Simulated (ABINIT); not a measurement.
# AlP (F-43m): refractive index against wavelength

The refractive index of AlP (F-43m) below the direct gap (3.13 eV on the mesh) is read from one computed spectrum, n = √(Re ε).

The structure is cubic, space group F-43m (No. 216). Conventional cell: a = 5.451 Å, b = 5.451 Å, c = 5.451 Å, α = 90.00°, β = 90.00°, γ = 90.00°. P on site c has 4 Al at 2.36 Å as nearest neighbours. Around Al on site a lie 4 P at 2.36 Å.

Method: ABINIT 10.8.3, LDA, independent particles, k-mesh 10×10×10, Lorentzian half width 0.04 eV.

Launch of the response step: `optic optic.abi`. The run took 33 s, its band step included, on 4 threads of Intel(R) Xeon(R) Processor @ 2.70GHz, on a shared host.

| wavelength (nm) | photon energy E (eV) | n |
| --- | --- | --- |
| 2000 | 0.620 | 3.0505 |
| 1550 | 0.800 | 3.0668 |
| 1310 | 0.946 | ? |
| 1064 | 1.165 | 3.1150 |
| 850 | 1.459 | 3.1703 |
| 700 | 1.771 | 3.2498 |
| 633 | 1.959 | 3.3101 |

In the single-oscillator model n² − 1 = E₀E_d/(E₀² − E²), so 1/(n² − 1) = E₀/E_d − E²/(E₀E_d) is linear in E².

Working, on the rows shown:

| x = E² (eV²) | y = 1/(n² − 1) |
| --- | --- |
| 0.384302 | 0.120401 |
| 0.639837 | 0.118973 |
| 1.35784 | 0.1149 |
| 2.12762 | 0.110487 |
| 3.13716 | 0.104589 |
| 3.83641 | 0.100434 |

Means: x̄ = 1.9139, ȳ = 0.11163. Σ(x − x̄)(y − ȳ) = -0.05497, Σ(x − x̄)² = 9.51. Slope = -0.05497 / 9.51 = -0.00578; intercept = ȳ − slope · x̄ = 0.12269. Turned back into n, the line misses the rows shown by at most 0.0013.

Task: What does the fit predict for the withheld row, and how well does it do?

Result: At x = 0.89576 the line gives y = 0.11752, that is 3.0837. The run gave 3.0837, so the interpolation holds to the digits printed.

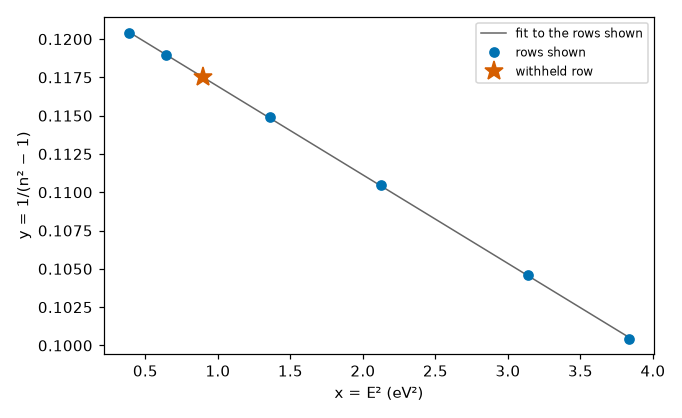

Refitted with all rows, the slope is -0.005781 and the intercept 0.12269. These give E₀ = √(intercept/−slope) = 4.61 eV and E_d = E₀/intercept = 37.5 eV; E₀ is 1.5 times the direct gap. The electronic limit at long wavelengths, without lattice vibrations, is n = √(1 + 1/intercept) = 3.025. The cell comes from an older database entry, whose edges can be off by a per cent or so. Excitons are left out and so are local fields; LDA gaps are as a rule too small. The values come from a sum over the points of one k-mesh and carry its error, which grows as the direct gap shrinks.
